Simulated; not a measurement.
**P_Ga (+2) in a 54-atom cell of GaN (F-43m)**

Aim: the structure, spin and electronic states of P_Ga in GaN (F-43m) with charge +2. The model is a cell of 54 host atoms with 1 Ga taken out and 1 P put in.

Main program and level: unnamed code; plane-wave PAW DFT, r2SCAN; relaxation and single points of a defect supercell at fixed charge in a uniform background.

## 1. Starting point

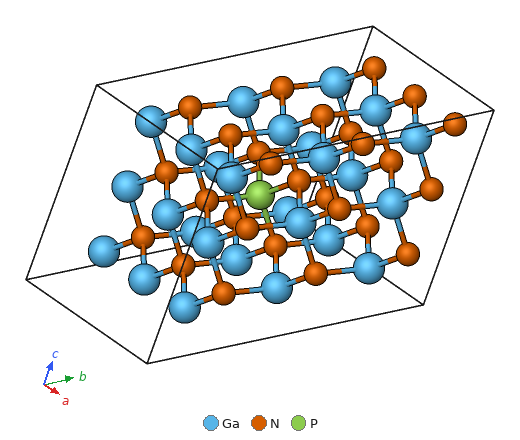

Start, viewed slightly off an axis; gallium blue, nitrogen orange, phosphorus green.

The cell holds 54 atoms: 26 Ga, 27 N and 1 P. Its edges and angles: a = 9.542 Å, b = 9.542 Å, c = 9.542 Å, α = 60.0°, β = 60.0°, γ = 60.0°. It derives from GaN (space group F-43m). Nearest the centre at fractional (0.333, 0.667, 0.667): P35 at 0.00 Å, N30 at 1.95 Å, N18 at 1.95 Å, N34 at 1.95 Å, N36 at 1.95 Å, Ga33 at 3.18 Å, Ga51 at 3.18 Å, Ga29 at 3.18 Å. The cell carries charge +2.

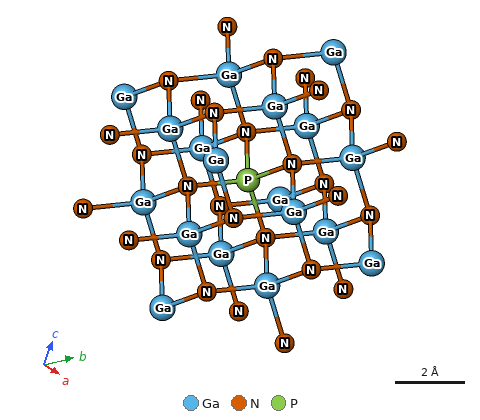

The atoms within 5 Å of the centre.

Structure file:

```xyz
54
Lattice="0.0000 6.7473 6.7473 6.7473 0.0000 6.7473 6.7473 6.7473 0.0000" Properties=species:S:1:pos:R:3 pbc="T T T"
Ga    0.0000    0.0000    0.0000
N     1.1245    1.1245    1.1245
Ga    2.2491    2.2491    0.0000
N     3.3736    3.3736    1.1245
Ga    4.4982    4.4982    0.0000
N     5.6227    5.6227    1.1245
Ga    2.2491    0.0000    2.2491
N     3.3736    1.1245    3.3736
Ga    4.4982    2.2491    2.2491
N     5.6227    3.3736    3.3736
Ga    6.7473    4.4982    2.2491
N     7.8718    5.6227    3.3736
Ga    4.4982    0.0000    4.4982
N     5.6227    1.1245    5.6227
Ga    6.7473    2.2491    4.4982
N     7.8718    3.3736    5.6227
Ga    8.9964    4.4982    4.4982
N    10.1209    5.6227    5.6227
Ga    0.0000    2.2491    2.2491
N     1.1245    3.3736    3.3736
Ga    2.2491    4.4982    2.2491
N     3.3736    5.6227    3.3736
Ga    4.4982    6.7473    2.2491
N     5.6227    7.8718    3.3736
Ga    2.2491    2.2491    4.4982
N     3.3736    3.3736    5.6227
Ga    4.4982    4.4982    4.4982
N     5.6227    5.6227    5.6227
Ga    6.7473    6.7473    4.4982
N     7.8718    7.8718    5.6227
Ga    4.4982    2.2491    6.7473
N     5.6227    3.3736    7.8718
Ga    6.7473    4.4982    6.7473
N     7.8718    5.6227    7.8718
P     8.9964    6.7473    6.7473
N    10.1209    7.8718    7.8718
Ga    0.0000    4.4982    4.4982
N     1.1245    5.6227    5.6227
Ga    2.2491    6.7473    4.4982
N     3.3736    7.8718    5.6227
Ga    4.4982    8.9964    4.4982
N     5.6227   10.1209    5.6227
Ga    2.2491    4.4982    6.7473
N     3.3736    5.6227    7.8718
Ga    4.4982    6.7473    6.7473
N     5.6227    7.8718    7.8718
Ga    6.7473    8.9964    6.7473
N     7.8718   10.1209    7.8718
Ga    4.4982    4.4982    8.9964
N     5.6227    5.6227   10.1209
Ga    6.7473    6.7473    8.9964
N     7.8718    7.8718   10.1209
Ga    8.9964    8.9964    8.9964
N    10.1209   10.1209   10.1209
```

Screening for the image-charge correction: ε∞ = 6.00, ε0 = 10.56, computed on the host (DFPT, PBEsol, on the r2SCAN cell), and a cell off the functional's own equilibrium shifts the ionic part.

The cell's shortest repeat is 9.5 Å.

## 2. Relaxing the atoms, r2SCAN

Random displacements of about 0.05 Å break the site symmetry at the start, so that the relaxation can reach a distorted minimum if there is one. Forces are taken on a 2×2×2 shifted mesh. The cell holds 2 electrons fewer than the neutral one, with a uniform background that keeps it neutral on the whole.

File qp2.relax/input.yaml:

```yaml
crystal:
  lattice:
    - [0.0, 2.24909694, 2.24909694]
    - [2.24909694, 0.0, 2.24909694]
    - [2.24909694, 2.24909694, 0.0]
  atoms:
    - { symbol: Ga, position: [0.0, 0.0, 0.0] }
    - { symbol: "N", position: [0.25, 0.25, 0.25] }
  supercell: [3, 3, 3]
  defects: [{ substitution: { at: 34, symbol: P } }]
total_charge: 2
basis:
  ecutwfc: 500
  xc_grid: 2
hamiltonian:
  xc: r2scan
  pseudopotentials: { kind: paw, paw: { folder: soft_1 } }
kpoints:
  mp_grid: { grid: [2, 2, 2], shift: [0.5, 0.5, 0.5] }
scf:
  occupations: { method: fixed }
  max_iter: 100
output:
  forces: true
  charged_corrections: { epsilon: 6.0, static_epsilon: 10.56 }
relax:
  f_tol: 0.02
  max_steps: 80
  random_displacement: { amplitude: 0.05, seed: 6654 }
checkpoint:
  write: "../qp2.relax.run"
  compress: false
  write_wavefunctions: true
  write_every: 100000
```

Command:

```console
$ dft run input.yaml --threads 4 --pin off --max-ram 15073MiB --backend cpu --events-out ev --progress --plain --runs-dir out
```

Numbers of over 12 decimals in the logs are rounded to 6 here.

The program printed:

```text
[... repeated set-up lines and file paths are left out, and long positions are rounded to six places ...]
Engine: dft, aarch64-unknown-linux-gnu
Pseudopotentials: kind: paw
Pseudopotential: Ga, paw, valence charge 13, recommended cutoff 500 eV (meta_gga), soft_1/Ga.paw
Pseudopotential: N, paw, valence charge 5, recommended cutoff 500 eV (meta_gga), soft_1/N.paw
Pseudopotential: P, paw, valence charge 5, recommended cutoff 500 eV (meta_gga), soft_1/P.paw
Functional definition: r2SCAN
  parameter k0 = 0.174
  parameter k1 = 0.065
  parameter a1 = 4.9479
  exchange = r2scan_x(k0 = k0, k1 = k1, a1 = a1)
  correlation = r2scan_c
Crystal: 54 atoms, lattice volume = 614.353 Å³
Basis set: ecut = 500 eV, 15593 PW (Γ), exchange–correlation on 144×144×144 points (8 copies of the dense FFT grid, shifted against one another)
Bands: 292, of which v1, the nominal top of the filled ones, is band 238 counted from 1 (237 counted from 0)
Symmetry: 1 space group operations
k-points: 4 of 8 (time reversal used)
Non-local potential: Ga, projectors of the file, l = 0: 2, l = 1: 2, l = 2: 3, l = 3: 1
Non-local potential: N, projectors of the file, l = 0: 2, l = 1: 2, l = 2: 1
Non-local potential: P, projectors of the file, l = 0: 2, l = 1: 2, l = 2: 1
PAW form: soft (Blöchl's): semilocal exchange-correlation on the pseudo side does not see the compensation charge
PAW frozen core: Ga, regenerated for the run's functional (the file was generated under x = pbe(κ = 0.804, μ = 0.219515), c = pbe(β = 0.066725))
PAW frozen core: N, regenerated for the run's functional (the file was generated under x = pbe(κ = 0.804, μ = 0.219515), c = pbe(β = 0.066725))
PAW frozen core: P, regenerated for the run's functional (the file was generated under x = pbe(κ = 0.804, μ = 0.219515), c = pbe(β = 0.066725))
PAW one-centre angular grid: Ga, 590 points (default); XC on 160 Gauss nodes
PAW one-centre angular grid: N, 302 points (default); XC on 160 Gauss nodes
PAW one-centre angular grid: P, 302 points (default); XC on 160 Gauss nodes
Initial density: superposition of atomic densities (chi_scale 0.1, normalization cell, long waves kept (reshape's long-wave potential 0.18 eV rms))
Initial wavefunctions: pseudopotential atomic-orbital guess
Functional: x = r2scan, c = r2scan; τ floored in thin density (d = 2e-4 eV/Å³)
SCF iter   1: F=—  HF=-109771.161487 eV  |F-HF|=—  |Δ(HF+E_count)|=         —  Δρ=1.30e-1  dr2=9.14e1  dr2_τ=7.65e0  ethr=3.10e-3  ⟨swp⟩=5.0  Hψ=3158  notcnv=0  defer=200
preconditioner: auto → Resta (q_TF=auto, 2.615 Å⁻¹)  ε∞=4.3  [insulator: Δε(μ)=3.287 eV  Ē_g=18.116 eV  n_scr=168 (ndim 8)  ℏωp=32.7 eV  f_vac=0.000  ε∞_Penn≈4.3]
SCF iter   2: F=—  HF=-109749.324718 eV  |F-HF|=—  |Δ(HF+E_count)|=    2.18e1  Δρ=5.60e-2  dr2=1.31e1  dr2_τ=1.13e0  ethr=3.10e-3  ⟨swp⟩=3.0  Hψ=2263  notcnv=0  defer=204
SCF iter   3: F=—  HF=-109748.659652 eV  |F-HF|=—  |Δ(HF+E_count)|=   6.65e-1  Δρ=1.91e-2  dr2=1.85e0  dr2_τ=1.26e-1  ethr=2.75e-3  ⟨swp⟩=3.0  Hψ=1337  notcnv=0  defer=206
SCF iter   4: F=—  HF=-109748.466969 eV  |F-HF|=—  |Δ(HF+E_count)|=   1.93e-1  Δρ=5.27e-3  dr2=1.15e-1  dr2_τ=6.95e-3  ethr=3.89e-4  ⟨swp⟩=4.0  Hψ=2238  notcnv=0  defer=208
SCF iter   5: F=—  HF=-109748.525432 eV  |F-HF|=—  |Δ(HF+E_count)|=   5.85e-2  Δρ=2.40e-3  dr2=3.55e-2  dr2_τ=5.10e-3  ethr=2.42e-5  ⟨swp⟩=3.0  Hψ=1940  notcnv=0  defer=208
SCF iter   6: F=—  HF=-109748.513022 eV  |F-HF|=—  |Δ(HF+E_count)|=   1.24e-2  Δρ=6.00e-4  dr2=1.96e-3  dr2_τ=1.22e-4  ethr=7.46e-6  ⟨swp⟩=3.0  Hψ=1940  notcnv=0  defer=208
SCF iter   7: F=—  HF=-109748.512856 eV  |F-HF|=—  |Δ(HF+E_count)|=   1.65e-4  Δρ=2.22e-4  dr2=2.57e-4  dr2_τ=3.59e-5  ethr=4.12e-7  ⟨swp⟩=2.0  Hψ=2123  notcnv=0  defer=208
SCF iter   8: F=—  HF=-109748.512852 eV  |F-HF|=—  |Δ(HF+E_count)|=   4.11e-6  Δρ=7.32e-5  dr2=2.10e-5  dr2_τ=1.68e-6  ethr=5.40e-8  ⟨swp⟩=2.0  Hψ=1924  notcnv=0  defer=208
SCF iter   9: F=-109748.512883 eV  HF=-109748.512884 eV  |F-HF|=9.93e-7  |Δ(HF+E_count)|=   3.18e-5  Δρ=2.28e-5  dr2=3.31e-6  dr2_τ=2.73e-7  ethr=2.10e-9  ⟨swp⟩=4.0  Hψ=3408  notcnv=0
SCF 1 converged in 9 iterations: F = -109748.512883 eV  dr2 = 3.31e-6
  greatest PAW one-centre occupation: 0.994 electrons in one spin orbital (limit 2), on the Ga atom at site 32 (counted from 0), in its partial waves of l = 2
relax step   1: F+E_penalty+E_count = -109748.51288313 eV  Δ(F+E_penalty+E_count) = +0.000e0 eV  max|allowed force component| = 3.404e0 eV/Å  Δτ_max = 0.0000 Å  (9 SCF iters, dr2 threshold 1.00e-5 eV, accepted)
[... the SCF cycles and remarks between the steps are left out from here to the last step ...]
relax step   2: F+E_penalty+E_count = -109750.91652668 eV  Δ(F+E_penalty+E_count) = -2.404e0 eV  max|allowed force component| = 2.198e0 eV/Å  Δτ_max = 0.1089 Å  (6 SCF iters, dr2 threshold 1.00e-4 eV, accepted)
relax step   3: F+E_penalty+E_count = -109752.22582371 eV  Δ(F+E_penalty+E_count) = -1.309e0 eV  max|allowed force component| = 6.078e-1 eV/Å  Δτ_max = 0.1312 Å  (6 SCF iters, dr2 threshold 1.00e-4 eV, accepted)
relax step   4: F+E_penalty+E_count = -109752.29810458 eV  Δ(F+E_penalty+E_count) = -7.228e-2 eV  max|allowed force component| = 1.906e-1 eV/Å  Δτ_max = 0.0512 Å  (6 SCF iters, dr2 threshold 2.83e-5 eV, accepted)
relax step   5: F+E_penalty+E_count = -109752.30849424 eV  Δ(F+E_penalty+E_count) = -1.039e-2 eV  max|allowed force component| = 9.462e-3 eV/Å  Δτ_max = 0.0129 Å  (6 SCF iters, dr2 threshold 2.78e-6 eV, accepted)
iter 1 solved again at ethr=5.97e-11 eV; its pass at ethr=3.10e-3 eV (dr2=2.84e-7 eV) is discarded
SCF iter   1: F=—  HF=-109752.308494 eV  |F-HF|=—  |Δ(HF+E_count)|=         —  Δρ=6.66e-6  dr2=2.84e-7  dr2_τ=2.83e-8  ethr=5.97e-11  ⟨swp⟩=1.0  Hψ=2944  notcnv=0  defer=200
SCF iter   2: F=-109752.308494 eV  HF=-109752.308494 eV  |F-HF|=3.98e-8  |Δ(HF+E_count)|=   4.12e-8  Δρ=3.44e-6  dr2=8.61e-8  dr2_τ=4.04e-9  ethr=2.10e-11  ⟨swp⟩=2.0  Hψ=3967  notcnv=0
SCF 6 converged in 2 iterations: F = -109752.308494 eV  dr2 = 8.61e-8
relax step   6: F+E_penalty+E_count = -109752.30849439 eV  Δ(F+E_penalty+E_count) = -1.553e-7 eV  max|allowed force component| = 9.490e-3 eV/Å  Δτ_max = 0.0000 Å  (2 SCF iters, accepted)
NSCF: frozen V_eff on 4 k-points
the band table was solved once a step of the walk had ended and its energy, with any forces and stress, was formed, with the checks that follow a solve (4648 applications of the Hamiltonian). They found nothing against the state; [...]
iter 1 solved again at ethr=1.81e-11 eV; its pass at ethr=3.10e-3 eV (dr2=8.60e-8 eV) is discarded
SCF iter   1: F=—  HF=-109752.308494 eV  |F-HF|=—  |Δ(HF+E_count)|=         —  Δρ=3.44e-6  dr2=8.61e-8  dr2_τ=4.05e-9  ethr=1.81e-11  ⟨swp⟩=1.0  Hψ=3244  notcnv=0
SCF iter   2: F=-109752.308494 eV  HF=-109752.308494 eV  |F-HF|=1.64e-8  |Δ(HF+E_count)|=   3.82e-8  Δρ=2.30e-6  dr2=3.90e-8  dr2_τ=6.66e-10  ethr=1.81e-11  ⟨swp⟩=3.0  Hψ=3074  notcnv=0
SCF 7 converged in 2 iterations: F = -109752.308494 eV  dr2 = 3.90e-8
NSCF: frozen V_eff on 4 k-points
the band table was solved once a step of the walk had ended and its energy, with any forces and stress, was formed, with the checks that follow a solve (3553 applications of the Hamiltonian). They found nothing against the state; [...]
SCF converged after 2 iterations
Free energy (F): -109752.308494 eV
Harris-Foulkes:  -109752.308494 eV  (|F-HF|=1.64e-8)
Internal energy: -109752.308494 eV  (E = F + TS)
E sigma→0 (E₀):  -109752.308494 eV
Fermi energy:    9.278580 eV
--- Per-component energies (eV) ---
  E_band       = -413.421833
  E_kinetic    = 6420.747112
  E_local      = -37430.315434  (includes V_loc(G=0)·N_el)
  E_nonlocal   = -1320.474157
  E_hartree    = 23626.135110
  E_xc         = -3117.465990
  E_vxc        = -3758.854900  (∫ρ·V_xc dr)
  E_paw        = -56369.908069  (= ΣΔE_a)
  E_vpaw       = -11781.593513  (= ΣTr[D̂ρ^β])
  E_aug_tail   = 0.000557  (compensation charges beyond the density's cutoff)
  E_vtau       = 204.799059  (kinetic-family band-sum trace: ∫τ·v_τ [+ j·A + Jᵃ·Aᵃ] dr)
  E_ewald      = -41543.158834
  E_core_change = -17.868791  (= ΣΔE_core)
  E_smearing   = -0.000000  (= −TS)
  E_closure    = -0.000000  (closes the sum)
  E_deformation_potential = 35.982898  (in the stress; not in F)
  Σ components = -109752.308494   (vs F -109752.308494, Δ=0.00e0)
--- Forces (eV/Å), atoms counted from 1 ---
  atom   1  Ga    -0.00036658    -0.00018315     0.00014179
  atom   2  N     -0.00025326     0.00005698     0.00016396
  [... 14 atoms left out ...]
  atom  17  Ga     0.00456867     0.00020200     0.00026233
  atom  18  N     -0.00961690     0.00705647     0.00783425
  [... 6 atoms left out ...]
  atom  25  Ga    -0.00369470     0.00066622    -0.00099878
  [... 3 atoms left out ...]
  atom  29  Ga    -0.00145262     0.00271090    -0.00129344
  atom  30  N      0.00795436    -0.00667675     0.00915618
  [... 2 atoms left out ...]
  atom  33  Ga    -0.00072172    -0.00146240     0.00328580
  atom  34  N      0.00643253     0.00941590    -0.00659968
  atom  35  P      0.00255032    -0.00318054    -0.00239806
  atom  36  N     -0.00795343    -0.00700057    -0.00675235
  [... 10 atoms left out ...]
  atom  47  Ga    -0.00084010     0.00030411    -0.00391039
  [... 7 atoms left out ...]
  max |Σ_I F_I| component: 6.02e-3 eV/Å
--- Charged-cell corrections in eV (Makov–Payne, q = +2.000 e, ε = 10.560) ---
  F (periodic)     = -109752.308494  (uncorrected; the corrections below are reported, never added to it)
  E_corr1          = +0.926584  (monopole, q²α_M/2εL)
  F Makov-Payne    = -109751.381911  (F + E_corr1; no measured alignment; for a localised charge, not one spread in a band: unchecked)
  no potential alignment in this run, which stands beside a crystal: run the host's input off dft write-host-input, and read the two finished runs by dft place-levels (neither reads a slab, a wire or a sheet, whose cell leaves a vacuum)
--- Band table (eV) ---
  k-point 0: bands = ["-9.2146", "-7.1241", "-6.8120", "-6.7734", [... 284 left out ...] "18.5588", "18.8122", "18.9279", "19.0977"]
  k-point 1: bands = ["-9.2100", "-7.0368", "-6.9009", "-6.8071", [... 284 left out ...] "18.3964", "18.4148", "18.8508", "18.9800"]
  [... further k-points left out ...]
--- Relaxed structure (6 steps of the walk, 6 accepted, 0 SCFs on fresh bases) ---
  F+E_penalty+E_count = -109752.30849439 eV   max|allowed force component| = 9.490e-3 eV/Å
  atoms:
    - { symbol: Ga, position: [-0.001874, 0.001272, 0.002017] }
    - { symbol: N, position: [0.082477, 0.083544, 0.084286] }
    [... 14 atoms left out ...]
    - { symbol: Ga, position: [0.001274, 0.663825, 0.664567] }
    - { symbol: N, position: [0.113594, 0.739836, 0.740589] }
    [... 6 atoms left out ...]
    - { symbol: Ga, position: [0.329523, 0.335594, 0.004904] }
    [... 3 atoms left out ...]
    - { symbol: Ga, position: [0.329526, 0.335585, 0.664581] }
    - { symbol: N, position: [0.405520, 0.447893, 0.740583] }
    [... 2 atoms left out ...]
    - { symbol: Ga, position: [0.329528, 0.663824, 0.336336] }
    - { symbol: N, position: [0.405514, 0.739838, 0.448649] }
    - { symbol: P, position: [0.332550, 0.666833, 0.667587] }
    - { symbol: N, position: [0.405507, 0.739823, 0.740573] }
    [... 10 atoms left out ...]
    - { symbol: Ga, position: [0.669851, 0.335594, 0.664575] }
    [... 7 atoms left out ...]
```

Wall time 5.5 min (4 threads of Arm Neoverse V1, shared host); peak memory 5.1 GiB.

Step by step:

| step | energy less that of the first step (eV) | largest force component (eV/Å) |
| --- | --- | --- |
| 1 | 0.0000 | 3.4043 |
| 2 | -2.4036 | 2.1978 |
| 3 | -3.7129 | 0.6078 |
| 4 | -3.7852 | 0.1906 |
| 5 | -3.7956 | 0.0095 |
| 6 | -3.7956 | 0.0095 |

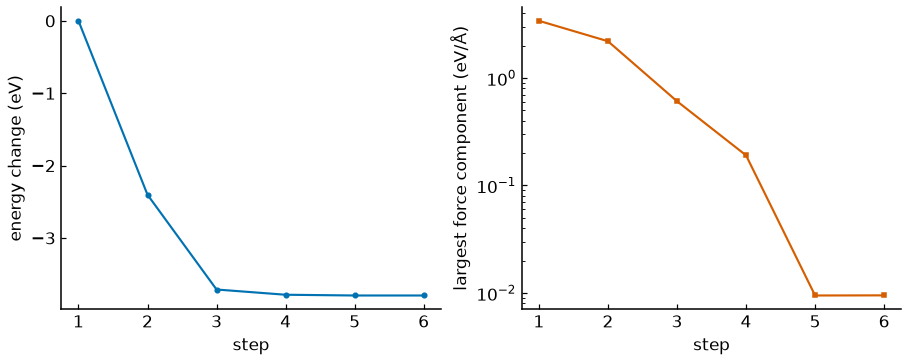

Energy and largest force along the relaxation.

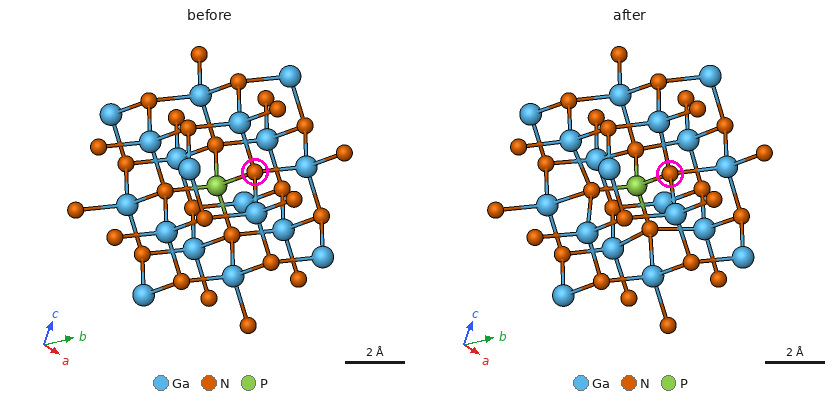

Before and after: the atoms that start within 5 Å of the centre. N36, which moves most, is ringed if it is among them.

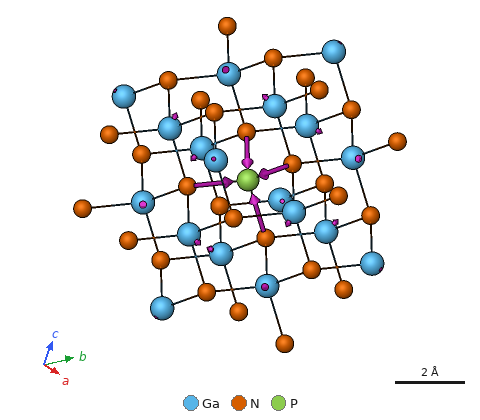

Displacements in the relaxation from the typed sites near the centre, exaggerated, the mean shift taken out; the longest in the cell stands for 0.24 Å.

The atoms that moved most (Å, from the sites as typed, ahead of the random displacement, the mean shift of all atoms taken out):

| atom | dx | dy | dz | length |
| --- | --- | --- | --- | --- |
| N36 | -0.140 | -0.140 | -0.140 | 0.242 |
| N34 | 0.140 | 0.140 | -0.140 | 0.242 |
| N18 | -0.140 | 0.140 | 0.140 | 0.242 |
| N30 | 0.140 | -0.140 | 0.140 | 0.242 |
| Ga17 | -0.041 | -0.007 | -0.007 | 0.042 |
| Ga51 | -0.006 | 0.041 | 0.006 | 0.042 |
| Ga23 | 0.007 | -0.041 | 0.006 | 0.042 |
| Ga25 | 0.041 | 0.006 | -0.006 | 0.042 |

The largest force component ends at 0.0095 eV/Å, within the tolerance of 0.02 eV/Å. The energy fell by 3.80 eV, counted from the randomly displaced start.

Neighbours of P35 at the end:

| atom | distance (Å) |
| --- | --- |
| N36 | 1.706 |
| N34 | 1.706 |
| N30 | 1.706 |
| N18 | 1.706 |
| Ga29 | 3.190 |
| Ga33 | 3.190 |
| Ga13 | 3.190 |
| Ga47 | 3.190 |
| Ga21 | 3.190 |
| Ga25 | 3.190 |
| Ga51 | 3.190 |
| Ga17 | 3.190 |
| Ga53 | 3.190 |
| Ga5 | 3.190 |
| Ga31 | 3.190 |
| Ga23 | 3.190 |

(Continued in part 2 of 2.)

[Logs are printed without paths, hosts, clocks, repeated set-up lines and the standing remarks that a program may print on its own settings, such as how far it seeks lower states.]

[Hosts, paths, dates, database ids (printed as entryN), source tags and the programs' standing remarks are cut or masked in the printed files.]

[A defect's name tells the site on which it was built; relaxed atoms can leave that site.]

[For some hosts the program warned that the k-mesh of the response run may be too coarse for force constants and the static dielectric constant; such warnings are not shown here.]
